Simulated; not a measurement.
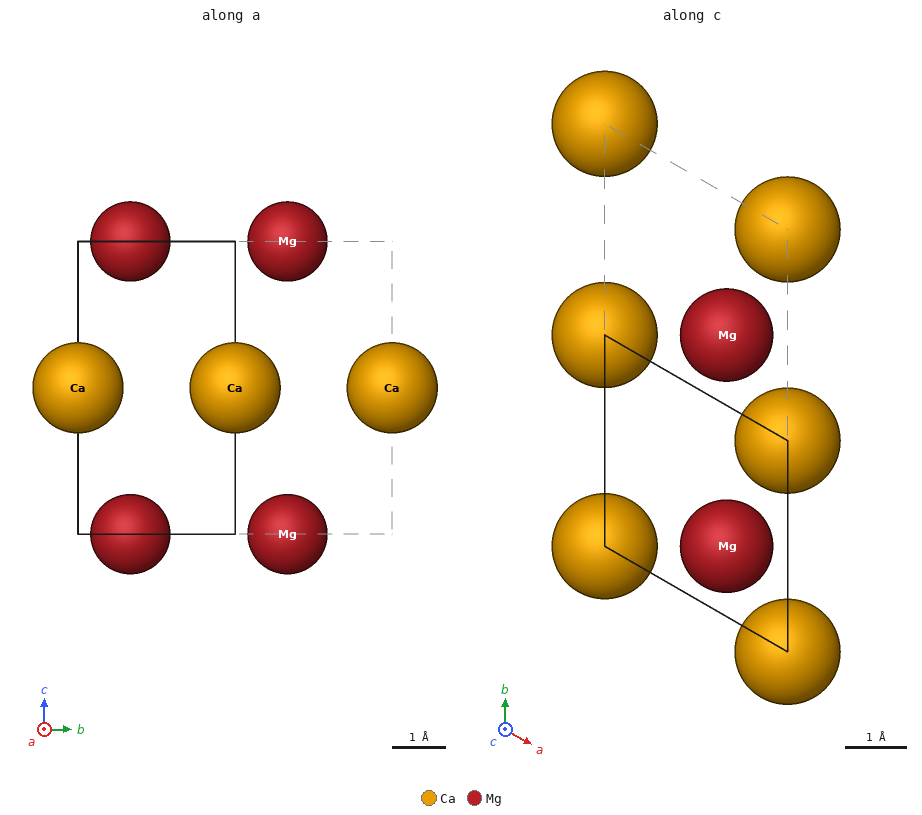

The structure above is drawn in spheres-only style and viewed along the a axis and along the c axis. One simulation cell is drawn solid; the view covers 1×2×1 cells.

Input for the calculation:
```yaml
crystal:
  lattice:
    - [3.4847126166, 0.0, 0.0]
    - [-1.7423563083, 3.0178496509, 0.0]
    - [0.0, 0.0, 5.622298]
  atoms:
    - { symbol: Ca, position: [0.0, 0.0, 0.5] }
    - { symbol: Mg, position: [0.6666666667, 0.3333333333, 0.0] }
basis:
  ecutwfc: 420
kpoints:
  mp_grid: { grid: [15, 15, 8] }
hamiltonian:
  xc: pbesol
scf:
  occupations: { method: gaussian, width: 0.15 }
output:
  forces: true
  stress: true
  eigenvalues: true
```

Results below were computed with an electronic-structure code, DFT PBEsol, scalar-relativistic, plane waves, PAW; the settings were E_cut = 420 eV, a 15×15×8 grid in reciprocal space, Gaussian smearing of 0.15 eV, no spin polarisation.

Is the electronic structure metallic or gapped?

Answer. A metal: bands cross the Fermi level.

What is the computed pressure?

Answer. The computed pressure is 1.6 GPa (compressed: it would expand). The stress isn't hydrostatic: its largest component is 2.4 GPa.

Provenance: a structure listed in the Materials Project. The cell was then strained or its atoms displaced on purpose. A calculation with the program used it as input.

Timing: the PBEsol single point behind this (2 atoms in its input) took 20 s of wall time on one thread (processor not recorded). The program was a development build.
